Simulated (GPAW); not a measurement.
## O K-edge XANES of ZrO2 (Cubic zirconia, Fm-3m)

Aim: the dependence of the O K near-edge features of ZrO2 (Cubic zirconia, Fm-3m) on volume.

Main program and level: GPAW 26.7.0; X-ray absorption from dipole matrix elements to empty bands, plane-wave PAW PBE.

The database entry behind the starting cell differs from later determinations by our own check (about 0.5 % short), so it need not match the best structure at ambient conditions.

**1. The structure**

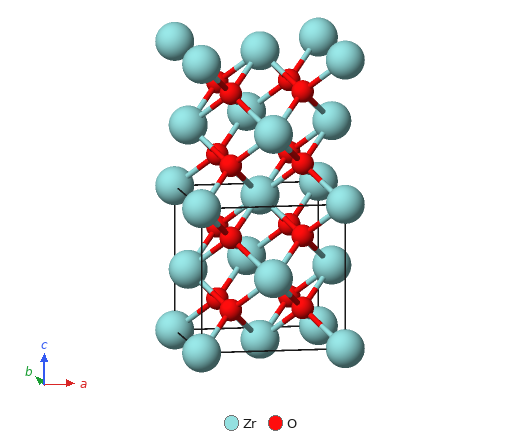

The cell as given, slightly off an axis (zirconium light teal, oxygen red). 1×1×2 cells are drawn. This picture shows the conventional cell, with its axes. Some periodic images of atoms are drawn too.

**2. Ground state of the crystal**

A plain self-consistent run shows whether there is a gap, which decides the set-up of the core-hole run.

scf.py reads:

```python
import numpy as np
from ase import Atoms
from ase.parallel import parprint, paropen
from gpaw import GPAW, PW, FermiDirac, Mixer, MixerDif, setup_paths
from gpaw.test import gen
setup_paths.insert(0, '.')
gen('O', name='nch1s', xcname='PBE', corehole=(1, 0, 0), write_xml=True)
from gpaw.mpi import world
world.barrier()

atoms = Atoms('ZrO2',
    cell=[[0, 2.535, 2.535],
     [2.535, 0, 2.535],
     [2.535, 2.535, 0]],
    scaled_positions=[[0, 0, 0],
     [0.75, 0.75, 0.75],
     [0.25, 0.25, 0.25]],
    pbc=True)
atoms.calc = calc = GPAW(legacy_gpaw=True, mode=PW(500, force_complex_dtype=True), xc='PBE', setups={1: 'nch1s'},
    kpts={'size': (8, 8, 8), 'gamma': True}, occupations=FermiDirac(0.05),
    charge=0, mixer=Mixer(0.1, 5, 50), maxiter=150,
    convergence={'density': 0.0001, 'eigenstates': 1e-6}, txt='scf.txt')
energy = atoms.get_potential_energy() + calc.get_reference_energy()
ef = calc.get_fermi_level()
out = dict(energy=energy, fermi=ef, forces=atoms.get_forces().tolist())
parprint(f'all-electron energy {energy:.4f} eV, Fermi level {ef:.4f} eV')
ev = np.array([[calc.get_eigenvalues(k, s) for k in range(len(calc.get_ibz_k_points()))] for s in range(calc.get_number_of_spins())])
out['homo'], out['lumo'], out['counts'] = ev[ev < ef].max(), ev[ev > ef].min(), sorted(set((ev < ef).sum((0, 2)).tolist()))
out['filled'] = (ev[:, 0] < ef).sum(1).tolist()
import json
with paropen('out.json', 'w') as f:
    json.dump(out, f)
```

Launch:

```bash
OMP_NUM_THREADS=1 mpirun -n 4 gpaw python scf.py
```

Numbers of over 12 decimals in the logs are rounded to 6 here.

The program printed:

```text
Input parameters:
  convergence: {density: 0.0001,
                eigenstates: 1e-06}
  kpts: {gamma: True,
         size: (8, 8, 8)}
  maxiter: 150
  mixer: {backend: pulay,
          beta: 0.1,
          method: separate,
          nmaxold: 5,
          weight: 50}
  mode: {ecut: 500.0,
         force_complex_dtype: True,
         name: pw}
  occupations: {fixmagmom: False,
                name: fermi-dirac,
                width: 0.05}
  setups: {1: nch1s}
  xc: PBE

Initialize ...

[... PAW data sets ...]

Reference energy: -101975.275952  # eV

Spin-paired calculation

[... convergence settings ...]
Symmetries present (total): 24
  [... symmetry matrices ...]

512 k-points: 8 x 8 x 8 Monkhorst-Pack grid + [1/16,1/16,1/16]
29 k-points in the irreducible part of the Brillouin zone
       k-points in crystal coordinates                weights
   0:     0.00000000    0.00000000    0.00000000          1/512
   1:     0.12500000    0.12500000    0.00000000          6/512
   2:     0.12500000    0.12500000    0.12500000          8/512
   3:     0.25000000    0.12500000    0.12500000         12/512
   4:     0.25000000    0.25000000    0.00000000          6/512
   5:     0.25000000    0.25000000    0.12500000         24/512
   6:     0.25000000    0.25000000    0.25000000          8/512
   7:     0.37500000    0.25000000   -0.37500000         24/512
   8:     0.37500000    0.25000000    0.12500000         24/512
   9:     0.37500000    0.25000000    0.25000000         24/512
          ...
  28:     0.50000000    0.50000000    0.50000000          4/512

Wave functions: Plane wave expansion
  Cutoff energy: 500.000 eV
  Number of coefficients (min, max): 806, 869
  Pulay-stress correction: 0.000000 eV/Ang^3 (de/decut=0.000000)
  Using FFTW library
  Wavefunction extrapolation:
    Improved wavefunction reuse through dual PAW basis

Occupation numbers: Fermi-Dirac:
  width: 0.0500  # eV

Eigensolver
   Davidson(niter=2)

Densities:
  Coarse grid: 20*20*20 grid
  Fine grid: 40*40*40 grid
  Total Charge: 0.000000

Density mixing:
  Method: separate
  Backend: pulay
  Linear mixing parameter: 0.1
  old densities: 5
  Width of damping distribution: 1.1
  Damping of long wavelength oscillations: 50

[... Hamiltonian set-up ...]
Number of atoms: 3
Number of atomic orbitals: 21
Number of bands in calculation: 19
Number of valence electrons: 24
Bands to converge: occupied

... initialized

Initializing position-dependent things.

Density initialized from atomic densities
Creating initial wave functions:
  19 bands from LCAO basis set

                   O

           O

       Zr

Atomic positions and initial magnetic moments

Positions:
   0 Zr     0.000000    0.000000    0.000000    ( 0.0000,  0.0000,  0.0000)
   1 O      3.802500    3.802500    3.802500    ( 0.0000,  0.0000,  0.0000)
   2 O      1.267500    1.267500    1.267500    ( 0.0000,  0.0000,  0.0000)

Unit cell:
           periodic     x           y           z      points  spacing
  1. axis:    yes    0.000000    2.535000    2.535000    20     0.1464
  2. axis:    yes    2.535000    0.000000    2.535000    20     0.1464
  3. axis:    yes    2.535000    2.535000    0.000000    20     0.1464

  Lengths:   3.585031   3.585031   3.585031
  Angles:   60.000000  60.000000  60.000000

Effective grid spacing dv^(1/3) = 0.1597

iter:   1   -30.962675
iter:   2   -28.966257   -0.65  -0.88
iter:   3   -27.119976   -0.35  -1.00
iter:   4   -27.151513   -1.50  -1.36
iter:   5   -27.138899   -1.83  -1.42
iter:   6   -27.136580   -2.28  -2.27
iter:   7   -27.210578   -1.87  -2.50
iter:   8   -27.131605   -2.07  -1.88
iter:   9   -27.131948   -3.06  -3.34
iter:  10   -27.132056c  -3.95  -3.26
iter:  11   -27.132075c  -4.65  -3.51
iter:  12   -27.132054c  -5.14  -3.63
iter:  13   -27.132054c  -5.91  -4.11c
iter:  14   -27.132054c  -6.57c -4.26c

Converged after 14 iterations.

Dipole moment: (0.000000, 0.000000, 0.000000) |e|*Ang

Energy contributions relative to reference atoms: (reference = -101975.275952)

Kinetic:        +21.485713
Potential:      -24.054520
External:        +0.000000
XC:             -24.760743
Entropy (-ST):   -0.000000
Local:           +0.197496
SIC:             +0.000000
--------------------------
Free energy:    -27.132054
Extrapolated:   -27.132054

Showing only first 2 kpts
 Kpt  Band  Eigenvalues  Occupancy
  0    10      7.74571    2.00000
  0    11      7.74571    2.00000
  0    12     11.68811    0.00000
  0    13     11.68811    0.00000

  1    10      7.78792    2.00000
  1    11      7.78803    2.00000
  1    12     11.86260    0.00000
  1    13     12.17632    0.00000

Fermi level: 9.29790

Gap: 3.357 eV
Transition (v -> c):
  (s=0, k=24, n=11, [0.50, 0.50, 0.00]) -> (s=0, k=0, n=12, [0.00, 0.00, 0.00])
Direct/indirect transitions are different
Direct gap: 3.817 eV
Transition at: (s=0, k=24, n=11, [0.50, 0.50, 0.00])

Forces in eV/Ang:
  0 Zr   -0.00000   -0.00000   -0.00000
  1 O     0.00000   -0.00000    0.00000
  2 O     0.00000    0.00000    0.00000
Scalar-relativistic atomic PBE calculation for O (Oxygen, Z=8)
Core hole in 1s state (1s occupation: 2.0)
300 radial gridpoints.
|------------------------------------------------|
|------------------------------------------------|
[... the atom generator's iteration count ...]

Energy contributions:
-------------------------
Kinetic:      +74.889487
XC:            -8.275248
Potential:   -141.614183
-------------------------
Total:        -74.999944

state      eigenvalue         ekin         rmax
-----------------------------------------------
1s^2.0 :   -18.913699    29.145489        0.129
2s^2.0 :    -0.880545     3.220963        0.871
2p^4.0 :    -0.331818     2.539146        0.819
-----------------------------------------------
(units: Bohr and Hartree)

Generating PAW setup
Kinetic energy of the core from tauc = 58.337696
Cutoffs:
rc(s)=1.300
rc(p)=1.130
rc(d)=1.170
rc(vbar)=1.300
rc(comp)=1.260
rc(nct)=1.300

Kinetic energy of the core states: 58.290978
Charge: 0.0
Core electrons: 2.0
Valence electrons: 6.0
Pseudo-core charge: 0.000736
Shape function alpha=6.299
Pseudo-electron charge 5.680117
state    eigenvalue         norm
--------------------------------
2s(2) :    -0.880545     1.081993
*s    :     0.119455
2p(4) :    -0.331818     0.878848
*p    :     0.668182
*d    :     0.000000
--------------------------------

Diagonalizing with gridspacing h=0.050

state   all-electron     PAW
-------------------------------
2s:      -0.880545    -0.881653
2p:      -0.331818    -0.335594
*d:                    0.049820
*f:                    0.077145
-------------------------------
all-electron energy -102002.4080 eV, Fermi level 9.2979 eV
```

The job ended after 5.6 s (4 MPI ranks of Intel Xeon Platinum 8559C (Emerald Rapids), shared host; peak memory 0.18 GiB).

The mesh shows a gap of 3.36 eV, so the hole is first treated in a charged cell, without the excited electron.

**3. Reference energy of the supercell**

The photon energy needs a difference of total energies, so the cell and mesh of the coming hole run are first run without a hole.

Edit scf.py of step 2 so:

```diff
@@ -10,12 +10,27 @@
 
-atoms = Atoms('ZrO2',
-    cell=[[0, 2.535, 2.535],
-     [2.535, 0, 2.535],
-     [2.535, 2.535, 0]],
+atoms = Atoms('Zr6O12',
+    cell=[[2.535, 5.07, 2.535],
+     [5.07, -2.535, -2.535],
+     [-2.535, 5.07, -2.535]],
     scaled_positions=[[0, 0, 0],
-     [0.75, 0.75, 0.75],
-     [0.25, 0.25, 0.25]],
+     [0.5, 0.33333333, 0.16666667],
+     [0, 0.66666667, 0.33333333],
+     [0, 0.33333333, 0.66666667],
+     [0.5, 0.66666667, 0.83333333],
+     [0.5, 0, 0.5],
+     [0.125, 0, 0.625],
+     [0.625, 0.33333333, 0.79166667],
+     [0.125, 0.66666667, 0.95833333],
+     [0.125, 0.33333333, 0.29166667],
+     [0.625, 0.66666667, 0.45833333],
+     [0.625, 0, 0.125],
+     [0.375, 0, 0.875],
+     [0.875, 0.33333333, 0.04166667],
+     [0.375, 0.66666667, 0.20833333],
+     [0.375, 0.33333333, 0.54166667],
+     [0.875, 0.66666667, 0.70833333],
+     [0.875, 0, 0.375]],
     pbc=True)
-atoms.calc = calc = GPAW(legacy_gpaw=True, mode=PW(500, force_complex_dtype=True), xc='PBE', setups={1: 'nch1s'},
-    kpts={'size': (8, 8, 8), 'gamma': True}, occupations=FermiDirac(0.05),
+atoms.calc = calc = GPAW(legacy_gpaw=True, mode=PW(500, force_complex_dtype=True), xc='PBE', setups={6: 'nch1s'},
+    kpts={'size': (3, 4, 4), 'gamma': True}, occupations=FermiDirac(0.02),
     charge=0, mixer=Mixer(0.1, 5, 50), maxiter=150,
```

The program printed:

```text
Input parameters:
  convergence: {density: 0.0001,
                eigenstates: 1e-06}
  kpts: {gamma: True,
         size: (3, 4, 4)}
  maxiter: 150
  mixer: {backend: pulay,
          beta: 0.1,
          method: separate,
          nmaxold: 5,
          weight: 50}
  mode: {ecut: 500.0,
         force_complex_dtype: True,
         name: pw}
  occupations: {fixmagmom: False,
                name: fermi-dirac,
[...]
2s(2) :    -0.880545     1.081993
*s    :     0.119455
2p(4) :    -0.331818     0.878848
*p    :     0.668182
*d    :     0.000000
--------------------------------

Diagonalizing with gridspacing h=0.050

state   all-electron     PAW
-------------------------------
2s:      -0.880545    -0.881653
2p:      -0.331818    -0.335594
*d:                    0.049820
*f:                    0.077145
-------------------------------
all-electron energy -612014.4430 eV, Fermi level 9.0949 eV
[key lines of the parts left out:]
Converged after 23 iterations.
Dipole moment: (-0.000000, -0.000000, -0.000000) |e|*Ang
Free energy:   -162.787868
Fermi level: 9.09488
```

Run time: 86 s. Hardware: 4 MPI ranks; peak memory 0.38 GiB; 5.7 min of CPU time.

Reference energy: -612014.443 eV with the cores included.

(Continued in part 2 of 4.)

[Banner, clock and machine lines of the logs are left out without a mark of their own.]

[Logs are printed without paths, hosts, clocks, repeated set-up lines and the standing remarks that a program may print on its own settings, such as how far it seeks lower states.]

[Hosts, paths, dates, database ids (printed as entryN), source tags and the programs' standing remarks are cut or masked in the printed files.]

[Lists of maxima count a maximum above −3 eV only where it reaches 4 % of the highest in the window and stands out from its surroundings by 2 % of it (1.5 % where it reaches 55 %); shoulders and weaker maxima are passed over, and of the rest the first, up to two pre-edge ones and the few strongest are named.]
